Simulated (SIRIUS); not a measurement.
```xyz
4
Lattice="2.4935 1.4396 -4.1253 -2.4935 4.3189 0.0000 2.4935 1.4396 2.0627" Properties=species:S:1:pos:R:3 pbc="T T T"
Pb    2.4924    4.3182   -0.0210
Pb    2.4924    1.4390    2.0416
Li    2.4545    4.3076   -3.0720
Li    2.4545    1.4284   -1.0093
```

Space group P1.

Computed with SIRIUS 7.12.0, Kohn-Sham DFT of a periodic cell, PBE, all-electron FP-LAPW.

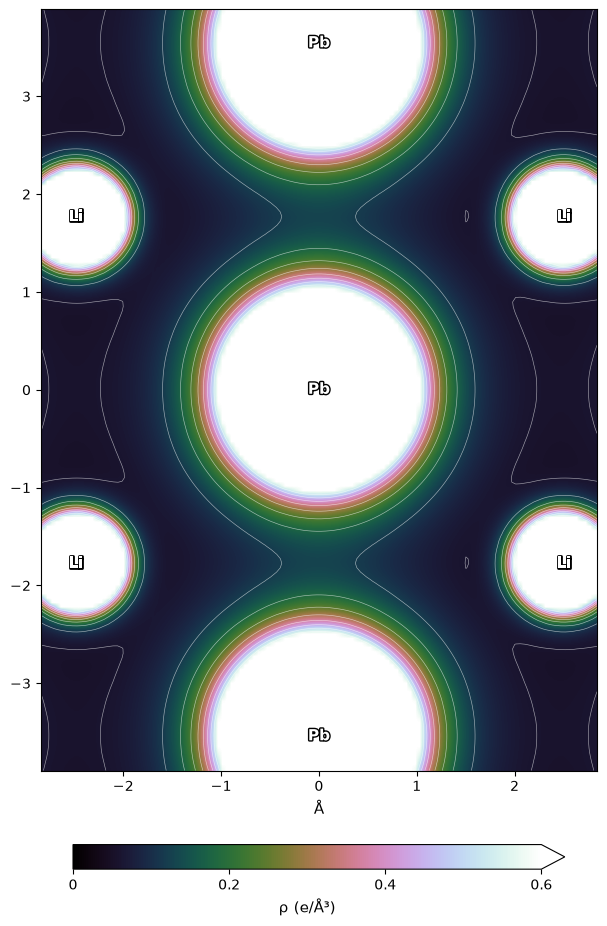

LiPb. Electron density on the (100) plane of the standardised cell.

The calculation treats all electrons.

Describe what can be read from this map.

The plane passes through Pb and Li nuclei. Li–Pb (3.05 Å): ρ at the midpoint is about 0.14 e/Å³. Between the atoms the lowest density in this plane is 0.05 e/Å³.

A run of the PBE single point behind this (2 atoms in its input) took 4.6 min (wall time) on one thread of Intel Xeon Platinum 8259CL (Skylake/Cascade Lake). The host was shared, so the time is rough.
